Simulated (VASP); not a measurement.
# LaFeAsO: energy above the fitted minimum against volume, fitted and tested on a withheld row

System: LaFeAsO, 2 La, 2 Fe, 2 As and 2 O in the cell, space group P4/nmm. From the study “LaFeAsO with optB86b-vdW + U: from relaxation to properties”.

Method: Birch-Murnaghan fit, optB86b-vdW, DFT+U (Fe d 5 eV); plane waves and PAW (VASP 6.6.1). Spin-orbit coupling is left out, and with elements this heavy it would split and shift bands near the Fermi level. The k-sampling is coarse for a metal, so the Fermi level, moments, pressures and the shape of the cell carry errors. Only the typed magnetic starts were tried, so the magnetic ground state may differ and with it the other results. No search among competing phases was made, and a listed structure need not be the one stable at ambient conditions. All values are for a static lattice at zero temperature.

The table, with one value held back:

```csv
volume (Å³/atom),energy above the fitted minimum (eV/atom)
17.996,?
18.379,0.01005
18.762,0.00248
19.145,0.00005
19.528,0.00205
19.911,0.00810
20.294,0.01784
```

**Question.** Fit the rows given and predict the energy above the fitted minimum at volume = 17.996 Å³/atom.

**Law.** Energy against volume follows the Birch–Murnaghan form, which is a polynomial in the Eulerian strain: third order, a cubic in t = (V/19.145)^(−2/3) − 1. In symbols, E = c0 + c1 t + c2 t² + c3 t³, with energy above the fitted minimum in eV/atom.

**Fit.** Least squares on 6 rows gives c0 = 1.9663e-5, c1 = 0.011302, c2 = 12.6702 and c3 = 2.88871.

```csv
volume (Å³/atom),t,computed,fit,computed − fit
18.379,0.027596,0.01005,0.010041,0.000009
18.762,0.013563,0.00248,0.002511,-0.000031
19.145,0,0.00005,0.000020,0.000030
19.528,-0.013118,0.00205,0.002045,0.000005
19.911,-0.025815,0.00810,0.008122,-0.000022
20.294,-0.038111,0.01784,0.017831,0.000009
```

The slope vanishes at t = -4.46e-4, so the minimum lies at V = 19.145 × (1 + t)^(−3/2) = 19.16 Å³/atom. There B = V d²E/dV² = (4/9)(1 + t)² (d²E/dt²) / V = 94.1 GPa.

**Prediction.** At volume = 17.996 Å³/atom, t = 0.042124, so the law predicts 0.023195 eV/atom. The computed value is 0.02341 eV/atom, 0.000215 above the prediction. The row lies beyond the fitted rows, so this is an extrapolation. The miss is 11 times the rms residual of the fit, 0.000021.

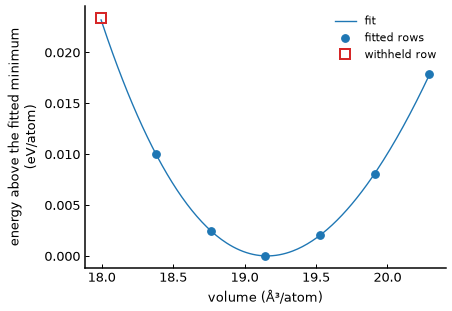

The rows, the fitted law and the withheld row.

Wall times in the study that this comes from, which may hold more runs than are used here (VASP, optB86b-vdW+U, spin-polarised, LaFeAsO, 8 atoms, cutoff 520 eV), all on 4 MPI ranks of AMD EPYC 9R45 (Zen 5), shared host:

| run | k-mesh | runs | wall time |
| --- | --- | --- | --- |
| cell relaxation | 6×6×3 | 2 | 7.2 to 25 min each |
| SCF | 6×6×3 | 8 | 2.5 to 4 min each |
| SCF and bands | 6×6×3 | 1 | 7.8 min |
| SCF and DOS | 8×8×4 | 1 | 6.5 min |

[Lines on the potential files, build, host, timing and source positions are cut from VASP's logs without a mark.]

[Logs are printed without paths, hosts, clocks, repeated set-up lines and the standing remarks that a program may print on its own settings, such as how far it seeks lower states.]

[Hosts, paths, dates, database ids (printed as entryN), source tags and the programs' standing remarks are cut or masked in the printed files.]

[A measured line is paired with the nearest computed mode of its activity, which favours agreement.]

[In band tables of VASP the shares of atoms and orbitals are scaled to a sum of 1 inside the atoms' spheres.]
